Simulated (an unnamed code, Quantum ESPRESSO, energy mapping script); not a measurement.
# NiI2: J from the energies of magnetic orders, part 2 of 3

Wanted: the magnetic order of NiI2, its couplings and an estimate of its ordering temperature, by PBE+U (6.6 eV), QE, GBRV.

PBE with U = 6.6 eV on Ni d, ortho-atomic projectors; plane waves, U on orthogonalised atomic orbitals unless named otherwise, collinear spin, no spin–orbit coupling.

So far. Step 3 (Order 1: parallel, cell A of 6 atoms): The run ends ferromagnetic.

The database entry behind the starting cell differs from later determinations by our own check (an axis about 0.9 % short against later determinations), so it need not match the best structure at ambient conditions.

### Step 4. Order 2: compensated +−, cell A of 6 atoms

Level of this step: PBE with U = 6.6 eV on Ni d, ortho-atomic projectors, GBRV potentials (Quantum ESPRESSO).

This order reverses 4 of the 6 neighbours at 3.89 Å, 4 of the 6 neighbours at 6.74 Å and 4 of the 6 neighbours at 6.92 Å, counted for an average magnetic atom.

Input file pw.in:

```
&control
  calculation = 'scf'
  prefix = 'pw'
  outdir = './tmp/'
  pseudo_dir = './pseudo/'
  verbosity = 'low'
/
&system
  ibrav = 0
  nat = 6
  ntyp = 3
  ecutwfc = 45
  ecutrho = 360
  nbnd = 45
  occupations = 'smearing'
  smearing = 'fd'
  degauss = 0.00367493
  nspin = 2
  starting_magnetization(1) = 0.1111
  starting_magnetization(2) = -0.1111
/
&electrons
  conv_thr = 1.5e-08
  electron_maxstep = 120
  mixing_beta = 0.3
  mixing_mode = 'plain'
/
ATOMIC_SPECIES
  Ni1 58.6934 Ni.upf
  Ni2 58.6934 Ni.upf
  I 126.9045 I.upf
CELL_PARAMETERS angstrom
  -1.94600000 3.37057087 0.00000000
  -5.83800000 -3.37057087 0.00000000
  1.94600000 1.12352362 6.54466667
ATOMIC_POSITIONS crystal
  Ni1 0.50000000 0.50000000 0.00000000
  Ni2 0.00000000 0.00000000 0.00000000
  I 0.50000000 0.75000000 0.75000000
  I 0.00000000 0.25000000 0.75000000
  I 0.50000000 0.25000000 0.25000000
  I 0.00000000 0.75000000 0.25000000
K_POINTS automatic
  6 4 4 0 0 0
HUBBARD {ortho-atomic}
U Ni1-3d 6.6
U Ni2-3d 6.6
```

Command:

```bash
OMP_NUM_THREADS=1 mpirun -n 4 pw.x -nk 4 -in pw.in > pw.out
```

Log:

```text
[banner, memory and clock lines left out]
Program PWSCF v.7.5 starts
[...]
unit-cell volume          =    1158.7518 (a.u.)^3
     number of atoms/cell      =            6
[...]
number of electrons       =        64.00
     number of Kohn-Sham states=           45
     kinetic-energy cutoff     =      45.0000  Ry
     charge density cutoff     =     360.0000  Ry
     scf convergence threshold =      1.5E-08
[...]
Exchange-correlation= SLA  PW   PBE  PBE
[...]
Hubbard projectors: ortho-atomic
     Hubbard parameters of DFT+U (Dudarev formulation) in eV:
[...]
atomic species   magnetization
[...]
4 Sym. Ops., with inversion, found
[...]
number of k points=    40  Fermi-Dirac smearing, width (Ry)=  0.0037
[...]
Number of occupied Hubbard levels =   16.0000
     Atomic wfc used for Hubbard projectors are orthogonalized
[...]
iteration #  1     ecut=    45.00 Ry     beta= 0.30
[...]
Number of occupied Hubbard levels =    8.1150
     total energy              =    -932.80744759 Ry
     estimated scf accuracy    <      47.27594866 Ry
     total magnetization       =    -0.00 Bohr mag/cell
     absolute magnetization    =     7.18 Bohr mag/cell
     iteration #  2     ecut=    45.00 Ry     beta= 0.30
[...]
total energy              =    -946.31170373 Ry
     estimated scf accuracy    <      35.19662203 Ry
     total magnetization       =    -0.00 Bohr mag/cell
     absolute magnetization    =     0.41 Bohr mag/cell
     iteration #  3     ecut=    45.00 Ry     beta= 0.30
[...]
total energy              =    -947.56442033 Ry
     estimated scf accuracy    <       6.33719446 Ry
     total magnetization       =    -0.00 Bohr mag/cell
     absolute magnetization    =     1.20 Bohr mag/cell
[...]
total energy              =    -948.93943835 Ry
[...]
iteration # 17     ecut=    45.00 Ry     beta= 0.30
[...]
total energy              =    -948.93943866 Ry
     estimated scf accuracy    <       0.00000005 Ry
     total magnetization       =     0.00 Bohr mag/cell
     absolute magnetization    =     3.77 Bohr mag/cell
     iteration # 18     ecut=    45.00 Ry     beta= 0.30
[...]
Magnetic moment per site  (integrated on atomic sphere of radius R)
     atom   1 (R=0.295)  charge= 16.8059  magn=  1.5917
     atom   2 (R=0.295)  charge= 16.8060  magn= -1.5917
[...]
k =-0.2083 0.0722 0.1982 (  5909 PWs)   bands (ev):
[...]
k =-0.2083 0.0722-0.2478 (  5907 PWs)   bands (ev):
[...]
k =-0.2083 0.0722-0.0991 (  5892 PWs)   bands (ev):
[...]
k = 0.1667 0.2887-0.0991 (  5890 PWs)   bands (ev):
[...]
k = 0.1667 0.2887 0.0496 (  5899 PWs)   bands (ev):
[...]
k = 0.1667 0.2887-0.3965 (  5894 PWs)   bands (ev):
[...]
k =-0.1667 0.2887 0.0000 (  5910 PWs)   bands (ev):
[...]
k =-0.1667 0.2887 0.1487 (  5902 PWs)   bands (ev):
[...]
k =-0.1667 0.2887-0.2973 (  5912 PWs)   bands (ev):
[...]
k =-0.2917 0.2165 0.0496 (  5924 PWs)   bands (ev):
[...]
k =-0.2917 0.2165 0.1982 (  5908 PWs)   bands (ev):
[...]
k =-0.2917 0.2165-0.2478 (  5919 PWs)   bands (ev):
[...]
k =-0.2917 0.2165-0.0991 (  5905 PWs)   bands (ev):
[...]
k = 0.0833 0.4330-0.0991 (  5908 PWs)   bands (ev):
[...]
k = 0.0833 0.4330 0.0496 (  5919 PWs)   bands (ev):
[...]
k = 0.0833 0.4330-0.3965 (  5920 PWs)   bands (ev):
[...]
k = 0.2500-0.4330-0.0000 (  5916 PWs)   bands (ev):
[...]
k = 0.2500-0.4330 0.1487 (  5918 PWs)   bands (ev):
[...]
k = 0.2500-0.4330-0.2973 (  5912 PWs)   bands (ev):
[...]
k = 0.1250-0.5052 0.0496 (  5908 PWs)   bands (ev):
[...]
k = 0.1250-0.5052 0.1982 (  5916 PWs)   bands (ev):
[...]
k = 0.1250-0.5052-0.2478 (  5910 PWs)   bands (ev):
[...]
k = 0.1250-0.5052-0.0991 (  5906 PWs)   bands (ev):
[...]
k = 0.5000-0.2887-0.0991 (  5896 PWs)   bands (ev):
[...]
k = 0.5000-0.2887 0.0496 (  5910 PWs)   bands (ev):
[...]
12.4698  12.5124  13.5126  13.5617  16.2853
          k = 0.5000-0.2887-0.3965 (  5912 PWs)   bands (ev):
[...]
4.2101   4.2234   4.3568   4.3726   4.8842   4.8986   5.9464   5.9780
     8.1192   8.1295   8.5258   8.6870  10.9882  11.0085  11.6179  11.6189
    12.8023  12.8960  13.0252  13.0687  15.5099
     the Fermi energy is     6.8294 ev
!    total energy              =    -948.93943877 Ry
     estimated scf accuracy    <          8.2E-09 Ry
     smearing contrib. (-TS)   =      -0.00000001 Ry
     internal energy E=F+TS    =    -948.93943876 Ry
     The total energy is F=E-TS. E is the sum of the following terms:
     one-electron contribution =    -753.76350518 Ry
     hartree contribution      =     399.37796931 Ry
     xc contribution           =    -264.78321068 Ry
     ewald contribution        =    -329.96013228 Ry
     Hubbard energy            =       0.18944008 Ry
     total magnetization       =    -0.00 Bohr mag/cell
     absolute magnetization    =     3.77 Bohr mag/cell
     convergence has been achieved in  18 iterations
```

Spin moment in the sphere by atom:

```
atom  spin moment in the sphere (μB)
 Ni1                            1.59
 Ni2                           -1.59
  I3                           -0.05
  I4                            0.05
  I5                           -0.05
  I6                            0.05
```

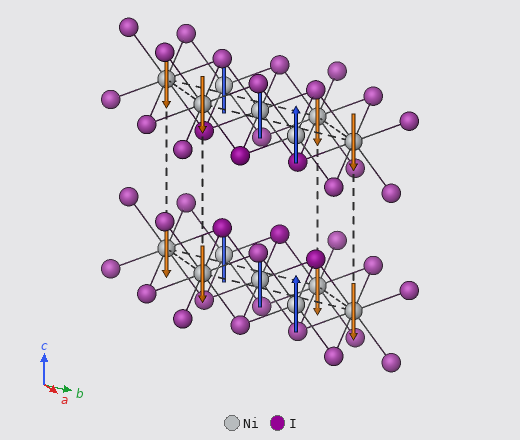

Spin moment in the sphere as arrows, the longest 1.59 μB. Up and down stand for the sign. Arrows give size and sign along the axis of quantisation, drawn up and down the page. The two directions have two colours. Some periodic images of atoms are drawn too.

The run ends antiferromagnetic, 6.56 meV a magnetic atom above the parallel order of its cell.

### Step 5. Run 3 (parallel; cell B, 9 atoms)

The parallel order again, as the reference for this cell.

Input file pw.in:

```
&control
  calculation = 'scf'
  prefix = 'pw'
  outdir = './tmp/'
  pseudo_dir = './pseudo/'
  verbosity = 'low'
/
&system
  ibrav = 0
  nat = 9
  ntyp = 2
  ecutwfc = 45
  ecutrho = 360
  nbnd = 68
  occupations = 'smearing'
  smearing = 'fd'
  degauss = 0.00367493
  nspin = 2
  starting_magnetization(1) = 0.1111
/
&electrons
  conv_thr = 2.2e-08
  electron_maxstep = 120
  mixing_beta = 0.3
  mixing_mode = 'plain'
/
ATOMIC_SPECIES
  Ni 58.6934 Ni.upf
  I 126.9045 I.upf
CELL_PARAMETERS angstrom
  -5.83800000 -3.37057087 0.00000000
  -5.83800000 3.37057087 0.00000000
  -1.94600000 -1.12352362 -6.54466667
ATOMIC_POSITIONS crystal
  Ni 0.66666667 0.66666667 0.00000000
  Ni 0.33333333 0.33333333 0.00000000
  Ni 0.00000000 0.00000000 0.00000000
  I 0.91666667 0.66666667 0.25000000
  I 0.58333333 0.33333333 0.25000000
  I 0.25000000 0.00000000 0.25000000
  I 0.41666667 0.66666667 0.75000000
  I 0.08333333 0.33333333 0.75000000
  I 0.75000000 0.00000000 0.75000000
K_POINTS automatic
  5 5 4 0 0 0
HUBBARD {ortho-atomic}
U Ni-3d 6.6
```

Log:

```text
[banner, memory and clock lines left out]
Program PWSCF v.7.5 starts
[...]
unit-cell volume          =    1738.1277 (a.u.)^3
     number of atoms/cell      =            9
[...]
number of electrons       =        96.00
     number of Kohn-Sham states=           68
     kinetic-energy cutoff     =      45.0000  Ry
     charge density cutoff     =     360.0000  Ry
[...]
The total energy is F=E-TS. E is the sum of the following terms:
     one-electron contribution =   -1130.71172735 Ry
     hartree contribution      =     599.13487149 Ry
     xc contribution           =    -397.17967816 Ry
     ewald contribution        =    -494.94019843 Ry
     Hubbard energy            =       0.28592109 Ry
     total magnetization       =     6.00 Bohr mag/cell
     absolute magnetization    =     6.17 Bohr mag/cell
     convergence has been achieved in  18 iterations
[key lines of the parts left out:]
!    total energy              =   -1423.41081139 Ry
the Fermi energy is     6.8620 ev
```

The run ends ferromagnetic. For each magnetic atom its energy differs from the parallel run of the first cell by -0.93 meV, an error that one common reference would have brought in.

### Step 6. Uncompensated ++− start in cell B (9 atoms)

This order reverses 4 of the 6 neighbours at 3.89 Å, 0 of the 6 neighbours at 6.74 Å and 2.67 of the 6 neighbours at 6.92 Å, counted for an average magnetic atom.

pw.in, as its differences from that of step 5:

```diff
@@ -10,6 +10,6 @@
   nat = 9
-  ntyp = 2
+  ntyp = 3
   ecutwfc = 45
   ecutrho = 360
-  nbnd = 68
+  nbnd = 66
   occupations = 'smearing'
@@ -19,2 +19,3 @@
   starting_magnetization(1) = 0.1111
+  starting_magnetization(2) = -0.1111
 /
@@ -27,3 +28,4 @@
 ATOMIC_SPECIES
-  Ni 58.6934 Ni.upf
+  Ni1 58.6934 Ni.upf
+  Ni2 58.6934 Ni.upf
   I 126.9045 I.upf
@@ -34,5 +36,5 @@
 ATOMIC_POSITIONS crystal
-  Ni 0.66666667 0.66666667 0.00000000
-  Ni 0.33333333 0.33333333 0.00000000
-  Ni 0.00000000 0.00000000 0.00000000
+  Ni1 0.66666667 0.66666667 0.00000000
+  Ni1 0.33333333 0.33333333 0.00000000
+  Ni2 0.00000000 0.00000000 0.00000000
   I 0.91666667 0.66666667 0.25000000
@@ -46,2 +48,3 @@
 HUBBARD {ortho-atomic}
-U Ni-3d 6.6
+U Ni1-3d 6.6
+U Ni2-3d 6.6
```

Log:

```text
[banner, memory and clock lines left out]
Program PWSCF v.7.5 starts
[...]
unit-cell volume          =    1738.1277 (a.u.)^3
     number of atoms/cell      =            9
[...]
number of electrons       =        96.00
     number of Kohn-Sham states=           66
     kinetic-energy cutoff     =      45.0000  Ry
     charge density cutoff     =     360.0000  Ry
[...]
The total energy is F=E-TS. E is the sum of the following terms:
     one-electron contribution =   -1130.77200587 Ry
     hartree contribution      =     599.18762625 Ry
     xc contribution           =    -397.17473044 Ry
     ewald contribution        =    -494.94019843 Ry
     Hubbard energy            =       0.28786297 Ry
     total magnetization       =     2.00 Bohr mag/cell
     absolute magnetization    =     5.61 Bohr mag/cell
     convergence has been achieved in  20 iterations
[key lines of the parts left out:]
!    total energy              =   -1423.41144552 Ry
the Fermi energy is     6.8518 ev
```

The run ends ferrimagnetic, 2.88 meV a magnetic atom below the parallel order of its cell.

### Step 7. Run 5 (parallel; cell C, 6 atoms)

The parallel order again, as the reference for this cell.

Input file pw.in:

```
&control
  calculation = 'scf'
  prefix = 'pw'
  outdir = './tmp/'
  pseudo_dir = './pseudo/'
  verbosity = 'low'
/
&system
  ibrav = 0
  nat = 6
  ntyp = 2
  ecutwfc = 45
  ecutrho = 360
  nbnd = 47
  occupations = 'smearing'
  smearing = 'fd'
  degauss = 0.00367493
  nspin = 2
  starting_magnetization(1) = 0.1111
/
&electrons
  conv_thr = 1.5e-08
  electron_maxstep = 120
  mixing_beta = 0.3
  mixing_mode = 'plain'
/
ATOMIC_SPECIES
  Ni 58.6934 Ni.upf
  I 126.9045 I.upf
CELL_PARAMETERS angstrom
  1.94600000 -3.37057087 0.00000000
  3.89200000 0.00000000 0.00000000
  1.94600000 -1.12352362 13.08933333
ATOMIC_POSITIONS crystal
  Ni 0.00000000 0.00000000 0.00000000
  Ni 0.50000000 0.50000000 0.50000000
  I 0.87500000 0.87500000 0.37500000
  I 0.37500000 0.37500000 0.87500000
  I 0.62500000 0.62500000 0.12500000
  I 0.12500000 0.12500000 0.62500000
K_POINTS automatic
  7 7 7 0 0 0
HUBBARD {ortho-atomic}
U Ni-3d 6.6
```

Log:

```text
[banner, memory and clock lines left out]
Program PWSCF v.7.5 starts
[...]
unit-cell volume          =    1158.7518 (a.u.)^3
     number of atoms/cell      =            6
[...]
number of electrons       =        64.00
     number of Kohn-Sham states=           47
     kinetic-energy cutoff     =      45.0000  Ry
     charge density cutoff     =     360.0000  Ry
[...]
The total energy is F=E-TS. E is the sum of the following terms:
     one-electron contribution =    -753.80342713 Ry
     hartree contribution      =     399.41909724 Ry
     xc contribution           =    -264.78654071 Ry
     ewald contribution        =    -329.96013245 Ry
     Hubbard energy            =       0.19057588 Ry
     total magnetization       =     4.00 Bohr mag/cell
     absolute magnetization    =     4.11 Bohr mag/cell
     convergence has been achieved in  19 iterations
[key lines of the parts left out:]
!    total energy              =    -948.94042721 Ry
the Fermi energy is     6.8873 ev
```

The run ends ferromagnetic. For each magnetic atom its energy differs from the parallel run of the first cell by -0.16 meV, an error that one common reference would have brought in.

### Step 8. Order 6: compensated +−, cell C of 6 atoms

This order reverses 0 of the 6 neighbours at 3.89 Å, 0 of the 6 neighbours at 6.74 Å and 6 of the 6 neighbours at 6.92 Å, counted for an average magnetic atom.

pw.in, as its differences from that of step 7:

```diff
@@ -10,6 +10,6 @@
   nat = 6
-  ntyp = 2
+  ntyp = 3
   ecutwfc = 45
   ecutrho = 360
-  nbnd = 47
+  nbnd = 45
   occupations = 'smearing'
@@ -19,2 +19,3 @@
   starting_magnetization(1) = 0.1111
+  starting_magnetization(2) = -0.1111
 /
@@ -27,3 +28,4 @@
 ATOMIC_SPECIES
-  Ni 58.6934 Ni.upf
+  Ni1 58.6934 Ni.upf
+  Ni2 58.6934 Ni.upf
   I 126.9045 I.upf
@@ -34,4 +36,4 @@
 ATOMIC_POSITIONS crystal
-  Ni 0.00000000 0.00000000 0.00000000
-  Ni 0.50000000 0.50000000 0.50000000
+  Ni1 0.00000000 0.00000000 0.00000000
+  Ni2 0.50000000 0.50000000 0.50000000
   I 0.87500000 0.87500000 0.37500000
@@ -43,2 +45,3 @@
 HUBBARD {ortho-atomic}
-U Ni-3d 6.6
+U Ni1-3d 6.6
+U Ni2-3d 6.6
```

Log:

```text
[banner, memory and clock lines left out]
Program PWSCF v.7.5 starts
[...]
unit-cell volume          =    1158.7518 (a.u.)^3
     number of atoms/cell      =            6
[...]
number of electrons       =        64.00
     number of Kohn-Sham states=           45
     kinetic-energy cutoff     =      45.0000  Ry
     charge density cutoff     =     360.0000  Ry
[...]
The total energy is F=E-TS. E is the sum of the following terms:
     one-electron contribution =    -753.89439450 Ry
     hartree contribution      =     399.50635843 Ry
     xc contribution           =    -264.78683891 Ry
     ewald contribution        =    -329.96013245 Ry
     Hubbard energy            =       0.19320286 Ry
     total magnetization       =     0.00 Bohr mag/cell
     absolute magnetization    =     4.04 Bohr mag/cell
     convergence has been achieved in  19 iterations
[key lines of the parts left out:]
!    total energy              =    -948.94180459 Ry
the Fermi energy is     6.9045 ev
```

The run ends antiferromagnetic, 9.37 meV a magnetic atom below the parallel order of its cell.

(Continued in part 3 of 3.)

[Logs and program files are shortened in this print: banners, set-up blocks, solver, clock and traceback lines can be left out without a mark of their own.]

[Logs are printed without paths, hosts, clocks, repeated set-up lines and the standing remarks that a program may print on its own settings, such as how far it seeks lower states.]

[Hosts, paths, dates, database ids (printed as entryN), source tags and the programs' standing remarks are cut or masked in the printed files.]

[Where a cell is said to come from a database of computed structures, the database is the Materials Project.]
